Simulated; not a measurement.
# GeCl2: the cost of one run

Program: an electronic-structure code. Level of theory: DFT PBE, scalar-relativistic, plane waves, PAW. These are calculated values, not measurements.

The COD entry's cell or inner coordinates are ideal or old and differ from later refinements, so a difference from it is no clean test against experiment.

2 further runs of the same task are left out: 2 set aside as unsound or not needed.

## Step 1: Starting point

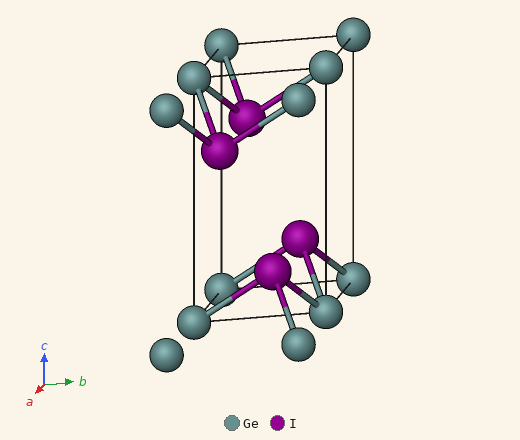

Start, viewed slightly off an axis; germanium teal, iodine purple. 2×1×1 cells are drawn. Atoms on the faces are drawn again on the opposite ones.

Coordinates:

```
Ge I
1.0
     4.30287    0.00000    0.00000
    -2.15143    3.72639    0.00000
     0.00000    0.00000    7.78120
Ge I
1 2
Direct
  0.00000 0.00000 0.00000
  0.33333 0.66667 0.22395
  0.66667 0.33333 0.77605
```

This cell was relaxed beforehand with the same method: volume 41.59 Å³/atom, gap on the mesh 2.02 eV.

## Step 2: The substitution I → Cl

GeCl2 starts from the relaxed positions of GeI2, with all lengths scaled by 0.873, a guess from tabulated radii.

## Step 3: Probe: one point at the start (GeCl2)

Contents of input.yaml:

```yaml
crystal:
  lattice:
    - [3.7553244853, 0.0, 0.0]
    - [-1.8776622427, 3.2522064037, 0.0]
    - [0.0, 0.0, 6.7910351622]
  atoms:
    - { symbol: Ge, position: [0.0, 0.0, 0.0] }
    - { symbol: Cl, position: [0.3333333333, 0.6666666667, 0.2239533257] }
    - { symbol: Cl, position: [0.6666666667, 0.3333333333, 0.7760466743] }
basis:
  ecutwfc: 420
kpoints:
  mp_grid: { grid: [6, 6, 4] }
hamiltonian:
  xc: pbe
scf:
  occupations: { method: gaussian, width: 0.1 }
output:
  forces: true
  stress: true
  eigenvalues: true
```

Q: Estimate wall time and peak memory on 1 thread of an x86-64 CPU, shared host.

About 1.2 s, with a peak of 0.4 GiB.
